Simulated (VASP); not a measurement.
# How the atoms sit in Mn₃Sn

Mn₃Sn, hexagonal, space group P6₃/mmc (No. 194), a = 5.440 Å and c = 4.360 Å. Cell and atoms were relaxed with PBE in VASP.

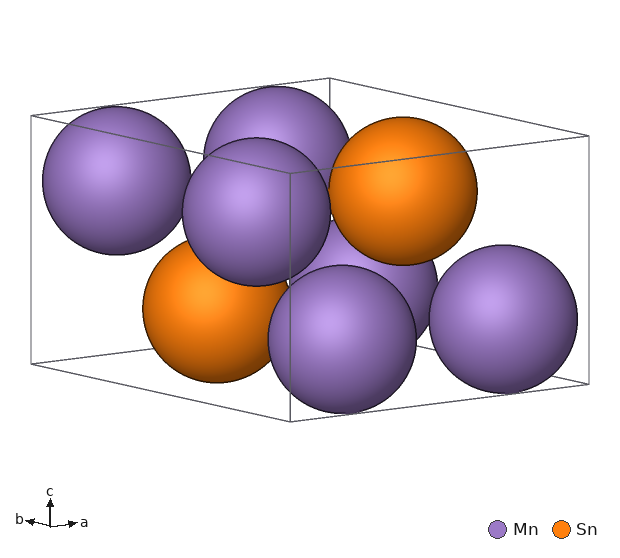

Balls are drawn so that nearest neighbours touch.

Each Mn has eight Mn and four Sn neighbours, 2.51–2.93 Å away, at the corners of a distorted anticuboctahedron. Around each Sn lie twelve Mn, at the corners of an anticuboctahedron, 2.72–2.76 Å away.

With 2 formula units in a cell of 111.7 Å³ the density is 8.43 g/cm³.

Cost of the run (VASP, cell relaxation, PBE, spin-polarised, Mn3Sn, 8 atoms, k-mesh 6×6×8, cutoff 450 eV): 8.9 min of wall time on 8 MPI ranks of AMD EPYC 9R45 (Zen 5), shared host.
